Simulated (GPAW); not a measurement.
**GeSe (Pnma): G0W0 with GPAW, start to end**

Wanted: ground state, empty states, screening and self-energy for GeSe (Pnma).

Program: GPAW 26.7.0. Level of theory: PBE and many-body steps on it, plane waves. Results are calculated unless marked as measured.

The database entry behind the starting cell differs from later determinations by our own check (about 0.3 % short), so it need not match the best structure at ambient conditions.

## 1. The structure

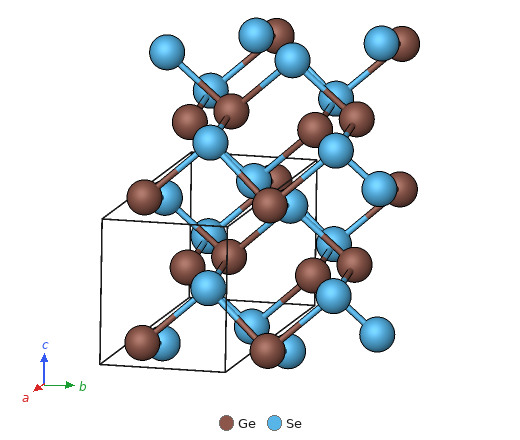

The cell as given, slightly off an axis (germanium brown, selenium blue). 1×2×2 cells are drawn. Some periodic images of atoms are drawn too.

The cell and positions come from the Crystallography Open Database and are kept as given unless a step says otherwise.

## 2. Ground state

This step: GPAW 26.7.0; DFT, PBE, plane waves, PAW.

The ground-state density comes first.

File run.py:

```python
import json
import numpy as np
from gpaw.mpi import world
from ase import Atoms
from gpaw import GPAW, PW, FermiDirac

atoms = Atoms(['Ge', 'Ge', 'Ge', 'Ge', 'Se', 'Se', 'Se', 'Se'],
    cell=[[10.7900000000, 0.0000000000, 0.0000000000],
      [0.0000000000, 3.8200000000, 0.0000000000],
      [0.0000000000, 0.0000000000, 4.3800000000]],
    scaled_positions=[[0.1210000000, 0.7500000000, 0.8940000000],
      [0.6210000000, 0.7500000000, 0.6060000000],
      [0.3790000000, 0.2500000000, 0.3940000000],
      [0.8790000000, 0.2500000000, 0.1060000000],
      [0.8520000000, 0.7500000000, 0.4970000000],
      [0.3520000000, 0.7500000000, 0.0030000000],
      [0.6480000000, 0.2500000000, 0.9970000000],
      [0.1480000000, 0.2500000000, 0.5030000000]],
    pbc=(True, True, True))
calc = GPAW(mode=PW(450),
    xc='PBE',
    kpts={'size': (2, 6, 6), 'gamma': True},
    occupations=FermiDirac(0.001),
    nbands=-10,
    convergence={'density': 1e-6, 'bands': -3},
    maxiter=100,
    txt='gs.txt')
atoms.calc = calc
res = {'energy': atoms.get_potential_energy()}
kpts = calc.get_ibz_k_points()
res['kpts'] = kpts
res['eigenvalues'] = [calc.get_eigenvalues(kpt=k) for k in range(len(kpts))]
res['n_electrons'] = calc.get_number_of_electrons()
calc.write('gs.gpw')

if world.rank == 0:
    with open('result.json', 'w') as f:
        json.dump(res, f, default=lambda x: x.tolist())
```

On the command line:

```sh
$ mpirun -n 4 gpaw python run.py
```

Numbers of over 12 decimals in the logs are rounded to 6 here.

What it wrote:

```text
__  _  _
 | _ |_)|_||  |
 |__||  | ||/\| - 26.7.0

Input parameters:
  mode=PW(ecut=450.000000),
  convergence={'density': 1e-06, 'bands': -3},
  kpts=MonkhorstPack(size=(2, 6, 6), gamma=True),
  maxiter=100,
  nbands=-10,
  occupations=Occupations(name='fermi-dirac', width=0.001, fixmagmom=False),
  xc=XC(name='PBE')
  [... matrices ...]
Diagonalizing LCAO Hamiltonian
Converting LCAO to pw mode
   .--------------------------.
  /|  Ge                      |
 * |               Se         |
 | |                      Se  |
 | | Se                       |
 | .--------Ge----------------.
 |/                      Ge  /
 *--------------------------*

Atoms  # Å, Bohr magnetons
|   | symbol |        x |        y |        z |    initial magnetic moments |
| 0 |     Ge | 1.305590 | 2.865000 | 3.915720 | ( 0.0000,  0.0000,  0.0000) |
| 1 |     Ge | 6.700590 | 2.865000 | 2.654280 | ( 0.0000,  0.0000,  0.0000) |
| 2 |     Ge | 4.089410 | 0.955000 | 1.725720 | ( 0.0000,  0.0000,  0.0000) |
| 3 |     Ge | 9.484410 | 0.955000 | 0.464280 | ( 0.0000,  0.0000,  0.0000) |
| 4 |     Se | 9.193080 | 2.865000 | 2.176860 | ( 0.0000,  0.0000,  0.0000) |
| 5 |     Se | 3.798080 | 2.865000 | 0.013140 | ( 0.0000,  0.0000,  0.0000) |
| 6 |     Se | 6.991920 | 0.955000 | 4.366860 | ( 0.0000,  0.0000,  0.0000) |
| 7 |     Se | 1.596920 | 0.955000 | 2.203140 | ( 0.0000,  0.0000,  0.0000) |

Unit cell  # Å
| periodic |         x |        y |        z |   lengths |    angles |
|      yes | 10.790000 | 0.000000 | 0.000000 | 10.790000 | 90.000000 |
|      yes |  0.000000 | 3.820000 | 0.000000 |  3.820000 | 90.000000 |
|      yes |  0.000000 | 0.000000 | 4.380000 |  4.380000 | 90.000000 |

Number of symmetries: 2
Symmetry operations  # r_c * U_cc + t_c -> r_c
|   | kind |            matrix            |
| 0 |  E   |  1, 0, 0,  0, 1, 0,  0, 0, 1 |
| 1 |  i   | -1, 0, 0,  0,-1, 0,  0, 0,-1 |

BZ-sampling:
  Number of BZ points: 72
  Number of IBZ points: 40

  Monkhorst-Pack size: [2, 6, 6]
  Monkhorst-Pack shift: [0.25, 0.083333, 0.083333]

K-points  # in reciprocal-cell coordinates
|     |                                coordinates |     weight |
|   0 | (  0.00000000,   0.00000000,   0.00000000) | 0.01388889 |
|   1 | (  0.00000000,   0.00000000,   0.16666667) | 0.02777778 |
|   2 | (  0.00000000,   0.00000000,   0.33333333) | 0.02777778 |
|   3 | (  0.00000000,   0.00000000,   0.50000000) | 0.01388889 |
|   4 | (  0.00000000,   0.16666667,  -0.33333333) | 0.02777778 |
|   5 | (  0.00000000,   0.16666667,  -0.16666667) | 0.02777778 |
|   6 | (  0.00000000,   0.16666667,   0.00000000) | 0.02777778 |
|   7 | (  0.00000000,   0.16666667,   0.16666667) | 0.02777778 |
|   8 | (  0.00000000,   0.16666667,   0.33333333) | 0.02777778 |
|   9 | (  0.00000000,   0.16666667,   0.50000000) | 0.02777778 |
| ... |                                            |            |
|  39 | (  0.50000000,   0.50000000,   0.50000000) | 0.01388889 |

Plane wave coefficients: 3940
Cutoff: 450.000000 eV

Spin-components: 1 (collinear spins)
Bands:           30
Projectors:      40
Spin-degeneracy: 2
Datatype:        complex128

  Storage: CPU
  Wave functions: 75_321_600 bytes (18_830_400 per core)
  Projectors: 67_789_440 bytes (16_947_360 per core)
  [... matrices ...]
Parallelization:
  kpt:    4
  domain: 1
  band:   1

Density:
  Valence electrons: 40.0
  Components: 1
  Grid points: [54 20 24]
  Charge: 0.0  # |e|

Potential:
  Grid points: [54 20 24]

species:
  Ge:
    name:    Germanium
    Z:       32.0
    valence: 4
    core:    28
    charge:  0.0  # [|e|]
    compensation charges:
      type: gauss
      rc: 0.32  # [Å]
      lmax: 2
    cutoffs:
      filter: 1.77  # [Å]
      core: 3.42  # [Å]
    projectors
    | kind |    occ | energy [eV] | rcut [Å] |
    |   4s |  2.000 |     -11.726 |    1.005 |
    |   4p |  2.000 |      -3.896 |    1.005 |
    |    s |        |      15.485 |    1.005 |
    |    p |        |      23.315 |    1.005 |
    |    d |        |       0.000 |    1.005 |

    Using partial waves for Ge as LCAO basis

  Se:
    name:    Selenium
    Z:       34.0
    valence: 6
    core:    28
    charge:  0.0  # [|e|]
    compensation charges:
      type: gauss
      rc: 0.27  # [Å]
      lmax: 2
    cutoffs:
      filter: 1.77  # [Å]
      core: 2.67  # [Å]
    projectors
    | kind |    occ | energy [eV] | rcut [Å] |
    |   4s |  2.000 |     -17.277 |    0.847 |
    |   4p |  4.000 |      -6.512 |    1.005 |
    |    s |        |       9.935 |    0.847 |
    |    p |        |      20.699 |    1.005 |
    |    d |        |       0.000 |    0.847 |

    Using partial waves for Se as LCAO basis

Reference energy: -492804.679932  # eV

eigensolver:
  PPCG
  Converge bands: -3
  niter=2

density mixing:
  MSR1-Mixer
  Pratt-step length: 0.05
  Maximum mixing coefficient: 0.75
  Old densities: 10
  SVD Regularization: 0.005
  Good broyden scale: 1.0
  Trust region scale: 1.0
  Backstep threshold: 4.0
  History deletion threshold: 6.0
  Fourier metric: weight=20.0, sigma=0.015

occupation numbers:
  Fermi-Dirac:
    width: 0.0010  # eV

poisson solver:
  ecut: 3600.000000  # eV

xc functional:
  name: PBE with 2 nearest neighbor stencil

Initialization done in: 1.391 s

convergence criteria:
- Maximum integral of absolute [dens]ity change: 1e-06 electrons / valence electron
- Maximum [total energy] change in last 3 cyles: 0.0005 eV / valence electron
- Maximum integral of absolute [eigenst]ate change: 4e-08 eV^2 / valence electron
maximum number of iterations: 100

SCF iterations
|iter     |     time |      energy | eigst |  dens |
|iter:   1|  |  -33.990334 | +0.03 |       |
|iter:   2|  |  -33.931255 | -1.51 | -1.11 |
|iter:   3|  |  -33.700129 | -2.02 | -1.14 |
|iter:   4|  |  -33.696242 | -2.96 | -1.69 |
|iter:   5|  |  -33.696106c| -3.78 | -2.37 |
|iter:   6|  |  -33.696470c| -3.68 | -2.75 |
|iter:   7|  |  -33.695835c| -4.11 | -2.79 |
|iter:   8|  |  -33.695845c| -5.60 | -3.42 |
|iter:   9|  |  -33.695846c| -6.53 | -3.93 |
|iter:  10|  |  -33.695846c| -6.93 | -4.88 |
|iter:  11|  |  -33.695846c| -7.72c| -5.32 |
|iter:  12|  |  -33.695846c| -8.41c| -5.79 |
|iter:  13|  |  -33.695846c| -9.02c| -6.39c|

Converged in 13 steps
SCF loop duration: 25.621 s (1.971 s/step)
Energy contributions relative to reference atoms: (reference = -492804.679932)
  [... matrices ...]
Energy contributions:
  Kinetic:          66.020183
  Coulomb:         -63.840062
  Zero:             -0.203214
  External:          0.000000
  Xc:              -35.672754
  Entropy:          -0.000000
  Spinorbit:         0.000000
  ----------------------------
  Free energy:     -33.695846
  Extrapolated:    -33.695846

dipole moment: (0.001499, 0.000531, 0.000608)  # |e|*Ang

Fermi level: 6.642
Eigenvalues  # (at kpt = [0.000, 0.000, 0.000])
| band index |      eig [eV] | occ [0-2] |
|          0 |        -8.516 |     2.000 |
|        ... |               |           |
|         12 |         2.700 |     2.000 |
|         13 |         3.160 |     2.000 |
|         14 |         4.069 |     2.000 |
|         15 |         4.250 |     2.000 |
|         16 |         4.783 |     2.000 |
|         17 |         5.030 |     2.000 |
|         18 |         5.306 |     2.000 |
|         19 |         6.042 |     2.000 |
|         20 |         6.763 |     0.000 |
[...]
|         24 |         9.175 |     0.000 |
|         25 |         9.588 |     0.000 |
|         26 |         9.609 |     0.000 |
|         27 |        10.396 |     0.000 |
|        ... |               |           |
|         29 |        11.530 |     0.000 |

Gap: 0.625 eV
Transition (v -> c):
  (s=0, k=2, n=19, [0.00, 0.00, 0.33]) -> (s=0, k=0, n=20, [0.00, 0.00, 0.00])
Direct/indirect transitions are different
Direct gap: 0.720 eV
Transition at: (s=0, k=0, n=19, [0.00, 0.00, 0.00])
# Writing to gs.gpw (mode='')
  [... matrices ...]
```

The job ended after 29 s (4 MPI ranks of Arm Neoverse V1, shared host; peak memory 0.84 GiB; 1.9 min of CPU time).

This step gave:

- total energy: -33.70 eV
- gap: 0.6254 eV
- k of the valence top: 0, 0, 0.3333
- k of the conduction bottom: 0, 0, 0
- least direct gap: 0.7203 eV

The gap is indirect, with the least direct gap 0.09 eV higher.

## 3. Bands along the symmetry lines

Levels along a band path, at the cheap level, show where the edges lie and whether the meshes to come will hold them.

File run.py:

```python
import json
import numpy as np
from gpaw.mpi import world
from gpaw import GPAW

path = [[0.000000, 0.000000, 0.000000],
    [0.062500, 0.000000, 0.000000],
    [0.125000, 0.000000, 0.000000],
    [0.187500, 0.000000, 0.000000],
    [0.250000, 0.000000, 0.000000],
    [0.312500, 0.000000, 0.000000],
    [0.375000, 0.000000, 0.000000],
    [0.437500, 0.000000, 0.000000],
    [0.500000, 0.000000, 0.000000],
    [0.500000, 0.062500, 0.000000],
    [0.500000, 0.125000, 0.000000],
    [0.500000, 0.187500, 0.000000],
    [0.500000, 0.250000, 0.000000],
    [0.500000, 0.312500, 0.000000],
    [0.500000, 0.375000, 0.000000],
    [0.500000, 0.437500, 0.000000],
    [0.500000, 0.500000, 0.000000],
    [0.437500, 0.500000, 0.000000],
    [0.375000, 0.500000, 0.000000],
    [0.312500, 0.500000, 0.000000],
    [0.250000, 0.500000, 0.000000],
    [0.187500, 0.500000, 0.000000],
    [0.125000, 0.500000, 0.000000],
    [0.062500, 0.500000, 0.000000],
    [0.000000, 0.500000, 0.000000],
    [0.000000, 0.437500, 0.000000],
    [0.000000, 0.375000, 0.000000],
    [0.000000, 0.312500, 0.000000],
    [0.000000, 0.250000, 0.000000],
    [0.000000, 0.187500, 0.000000],
    [0.000000, 0.125000, 0.000000],
    [0.000000, 0.062500, 0.000000],
    [0.000000, 0.000000, 0.000000],
    [0.000000, 0.000000, 0.062500],
    [0.000000, 0.000000, 0.125000],
    [0.000000, 0.000000, 0.187500],
    [0.000000, 0.000000, 0.250000],
    [0.000000, 0.000000, 0.312500],
    [0.000000, 0.000000, 0.375000],
    [0.000000, 0.000000, 0.437500],
    [0.000000, 0.000000, 0.500000],
    [0.062500, 0.000000, 0.500000],
    [0.125000, 0.000000, 0.500000],
    [0.187500, 0.000000, 0.500000],
    [0.250000, 0.000000, 0.500000],
    [0.312500, 0.000000, 0.500000],
    [0.375000, 0.000000, 0.500000],
    [0.437500, 0.000000, 0.500000],
    [0.500000, 0.000000, 0.500000],
    [0.500000, 0.062500, 0.500000],
    [0.500000, 0.125000, 0.500000],
    [0.500000, 0.187500, 0.500000],
    [0.500000, 0.250000, 0.500000],
    [0.500000, 0.312500, 0.500000],
    [0.500000, 0.375000, 0.500000],
    [0.500000, 0.437500, 0.500000],
    [0.500000, 0.500000, 0.500000],
    [0.437500, 0.500000, 0.500000],
    [0.375000, 0.500000, 0.500000],
    [0.312500, 0.500000, 0.500000],
    [0.250000, 0.500000, 0.500000],
    [0.187500, 0.500000, 0.500000],
    [0.125000, 0.500000, 0.500000],
    [0.062500, 0.500000, 0.500000],
    [0.000000, 0.500000, 0.500000],
    [0.000000, 0.437500, 0.500000],
    [0.000000, 0.375000, 0.500000],
    [0.000000, 0.312500, 0.500000],
    [0.000000, 0.250000, 0.500000],
    [0.000000, 0.187500, 0.500000],
    [0.000000, 0.125000, 0.500000],
    [0.000000, 0.062500, 0.500000],
    [0.000000, 0.000000, 0.500000],
    [0.500000, 0.000000, 0.000000],
    [0.500000, 0.000000, 0.062500],
    [0.500000, 0.000000, 0.125000],
    [0.500000, 0.000000, 0.187500],
    [0.500000, 0.000000, 0.250000],
    [0.500000, 0.000000, 0.312500],
    [0.500000, 0.000000, 0.375000],
    [0.500000, 0.000000, 0.437500],
    [0.500000, 0.000000, 0.500000],
    [0.000000, 0.500000, 0.000000],
    [0.000000, 0.500000, 0.062500],
    [0.000000, 0.500000, 0.125000],
    [0.000000, 0.500000, 0.187500],
    [0.000000, 0.500000, 0.250000],
    [0.000000, 0.500000, 0.312500],
    [0.000000, 0.500000, 0.375000],
    [0.000000, 0.500000, 0.437500],
    [0.000000, 0.500000, 0.500000],
    [0.500000, 0.500000, 0.000000],
    [0.500000, 0.500000, 0.062500],
    [0.500000, 0.500000, 0.125000],
    [0.500000, 0.500000, 0.187500],
    [0.500000, 0.500000, 0.250000],
    [0.500000, 0.500000, 0.312500],
    [0.500000, 0.500000, 0.375000],
    [0.500000, 0.500000, 0.437500],
    [0.500000, 0.500000, 0.500000]]
calc = GPAW('gs.gpw').fixed_density(kpts=path,
    symmetry='off',
    nbands=30,
    convergence={'bands': 26},
    txt='bands.txt')
res = {}
kpts = calc.get_ibz_k_points()
res['kpts'] = kpts
res['eigenvalues'] = [calc.get_eigenvalues(kpt=k) for k in range(len(kpts))]
res['n_electrons'] = calc.get_number_of_electrons()

if world.rank == 0:
    with open('result.json', 'w') as f:
        json.dump(res, f, default=lambda x: x.tolist())
```

On the command line:

```sh
$ mpirun -n 4 gpaw python run.py
```

What it wrote:

```text
Diagonalizing LCAO Hamiltonian
Converting LCAO to pw mode
convergence criteria:
- Maximum integral of absolute [eigenst]ate change: 4e-08 eV^2 / valence electron
maximum number of iterations: 100

SCF iterations
|iter     |     time |      energy | eigst |  dens |
|iter:   1|  |             | +0.01 |       |
|iter:   2|  |             | -1.56 |       |
|iter:   3|  |             | -2.54 |       |
[...]
|iter:   8|  |             | -6.26 |       |
|iter:   9|  |             | -6.91 |       |
|iter:  10|  |             | -7.45c|       |
SCF steps: 10
  __  _  _
 | _ |_)|_||  |
 |__||  | ||/\| - 26.7.0

Input parameters:
  mode=PW(ecut=450.000000),
  convergence={'bands': 26},
  gpts=array([54, 20, 24]),
  kpts=KPoints(kpts=array([[0.    , 0.    , 0.    ],
         [0.0625, 0.    , 0.    ],
         [0.125 , 0.    , 0.    ],
         [0.1875, 0.    , 0.    ],
         [0.25  , 0.    , 0.    ],
         [0.3125, 0.    , 0.    ],
         [0.375 , 0.    , 0.    ],
[...]
[0.5   , 0.0625, 0.    ],
[...]
[0.5   , 0.1875, 0.    ],
[...]
[0.5   , 0.3125, 0.    ],
[...]
[0.    , 0.    , 0.0625],
[...]
[0.    , 0.    , 0.1875],
[...]
[0.    , 0.    , 0.3125],
[...]
[0.1875, 0.5   , 0.5   ],
[...]
[0.0625, 0.5   , 0.5   ],
[...]
[0.    , 0.1875, 0.5   ],
[...]
[0.    , 0.0625, 0.5   ],
[...]
[0.5   , 0.5   , 0.25  ],
         [0.5   , 0.5   , 0.3125],
         [0.5   , 0.5   , 0.375 ],
         [0.5   , 0.5   , 0.4375],
         [0.5   , 0.5   , 0.5   ]])),
  maxiter=100,
  nbands=30,
  occupations=Occupations(name='fermi-dirac', width=0.001, fixmagmom=False),
  parallel={},
  symmetry=Symmetry(point_group=False, time_reversal=False),
  xc=XC(name='PBE')
  [... matrices ...]
timing:  # [seconds]
  Total: 0.031  # ━━━━━━━━━━━━━━━━━━━━━━━━━━━━━━━━━━━━━━━━━━━━━━━━━━━━━━━━━━━
```

Run time: 50 s. Hardware: 4 MPI ranks; peak memory 1.1 GiB; 3.3 min of CPU time.

This step gave:

| Item | Value |
| --- | --- |
| gap | 0.6361 eV |
| k of the valence top | 0, 0, 0.3125 |
| k of the conduction bottom | 0, 0, 0 |
| least direct gap | 0.7203 eV |

The gap is 0.636 eV, +0.011 eV from the run before at this level.

Electronic bands along the path, in eV, zero at the top of the highest filled band:

```
    point  band 17  band 18  band 19  band 20  band 21  band 22  band 23  band 24
        Γ    -1.34    -1.10    -0.82    -0.08     0.64     2.64     2.73     2.75
        X    -1.66    -1.66    -0.40    -0.40     2.35     2.35     2.51     2.51
        S    -1.60    -1.60    -1.60    -1.60     1.48     1.48     1.48     1.48
        Y    -1.48    -1.48    -1.22    -1.22     1.14     1.14     1.22     1.22
        Γ    -1.34    -1.10    -0.82    -0.08     0.64     2.64     2.73     2.75
        Z    -1.01    -1.01    -0.39    -0.39     1.34     1.34     2.10     2.10
        U    -0.65    -0.65    -0.49    -0.49     1.38     1.38     2.06     2.06
        R    -1.50    -1.50    -1.50    -1.50     2.56     2.56     2.56     2.56
        T    -2.27    -2.27    -1.56    -1.56     2.96     2.96     3.27     3.27
        Z    -1.01    -1.01    -0.39    -0.39     1.34     1.34     2.10     2.10
jump to X    -1.66    -1.66    -0.40    -0.40     2.35     2.35     2.51     2.51
        U    -0.65    -0.65    -0.49    -0.49     1.38     1.38     2.06     2.06
jump to Y    -1.48    -1.48    -1.22    -1.22     1.14     1.14     1.22     1.22
        T    -2.27    -2.27    -1.56    -1.56     2.96     2.96     3.27     3.27
jump to S    -1.60    -1.60    -1.60    -1.60     1.48     1.48     1.48     1.48
        R    -1.50    -1.50    -1.50    -1.50     2.56     2.56     2.56     2.56
```

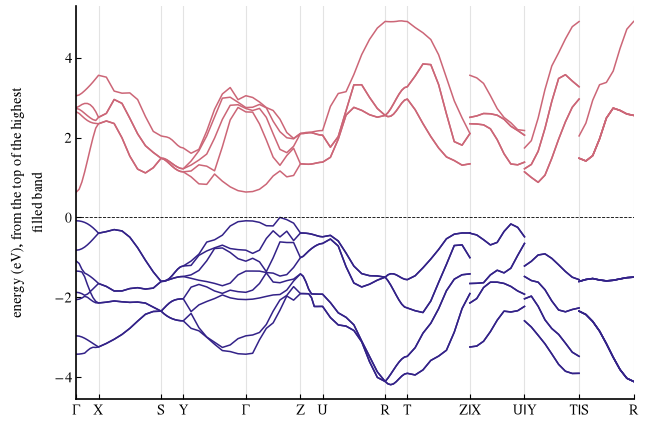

Electronic bands along the path; lines of filled and empty bands in two colours.

## 4. Empty states on the mesh, 2×4×4 mesh, 154 bands

The sums over transitions need many empty states on a uniform mesh; this step solves for them.

File run.py:

```python
import json
import numpy as np
from gpaw.mpi import world
from gpaw import GPAW

calc = GPAW('gs.gpw').fixed_density(kpts={'size': (2, 4, 4), 'gamma': True},
    nbands=179,
    convergence={'bands': 154},
    txt='nscf.txt')
calc.write('full.gpw', mode='all')
res = {}
kpts = calc.get_ibz_k_points()
res['kpts'] = kpts
res['eigenvalues'] = [calc.get_eigenvalues(kpt=k) for k in range(len(kpts))]
res['n_electrons'] = calc.get_number_of_electrons()

if world.rank == 0:
    with open('result.json', 'w') as f:
        json.dump(res, f, default=lambda x: x.tolist())
```

On the command line:

```sh
$ mpirun -n 4 gpaw python run.py
```

What it wrote:

```text
Diagonalizing LCAO Hamiltonian
Converting LCAO to pw mode
convergence criteria:
- Maximum integral of absolute [eigenst]ate change: 4e-08 eV^2 / valence electron
maximum number of iterations: 100

SCF iterations
|iter     |     time |      energy | eigst |  dens |
|iter:   1|  |             | +3.92 |       |
|iter:   2|  |             | +2.71 |       |
|iter:   3|  |             | +1.59 |       |
[...]
|iter:  13|  |             | -6.88 |       |
|iter:  14|  |             | -7.36 |       |
|iter:  15|  |             | -7.74c|       |
SCF steps: 15
  __  _  _
 | _ |_)|_||  |
 |__||  | ||/\| - 26.7.0

Input parameters:
  mode=PW(ecut=450.000000),
  convergence={'bands': 154},
  gpts=array([54, 20, 24]),
  kpts=MonkhorstPack(size=(2, 4, 4), gamma=True),
  maxiter=100,
  nbands=179,
  occupations=Occupations(name='fermi-dirac', width=0.001, fixmagmom=False),
  parallel={},
  xc=XC(name='PBE')
# Writing to full.gpw (mode='all')
  [... matrices ...]

timing:  # [seconds]
  Total: 0.088  # ━━━━━━━━━━━━━━━━━━━━━━━━━━━━━━━━━━━━━━━━━━━━━━━━━━━━━━━━━━━
```

Elapsed: 1.9 min, on 4 MPI ranks; peak memory 1.1 GiB; 7.8 min of CPU time.

This step gave:

| Item | Value |
| --- | --- |
| gap | 0.7203 eV |
| k of the valence top | 0, 0, 0 |
| k of the conduction bottom | 0, 0, 0 |
| least direct gap | 0.7203 eV |
| k points computed | 20 |
| lowest point of the top converged band, above the valence top | 38.55 eV |

On this mesh the gap is 0.720 eV. The earlier step found 0.625 eV, so this mesh misses an edge.

(Part 1 of 2 ends here.)

[Paths, hosts, dates, memory and timing lines, banners, echoed tables and standing remarks are left out of the program output.]

[Logs are printed without paths, hosts, clocks, repeated set-up lines and the standing remarks that a program may print on its own settings, such as how far it seeks lower states.]

[Runs of the session that timed out or met a known fault of the program may be left out.]

[Hosts, paths, dates, database ids (printed as entryN), source tags and the programs' standing remarks are cut or masked in the printed files.]
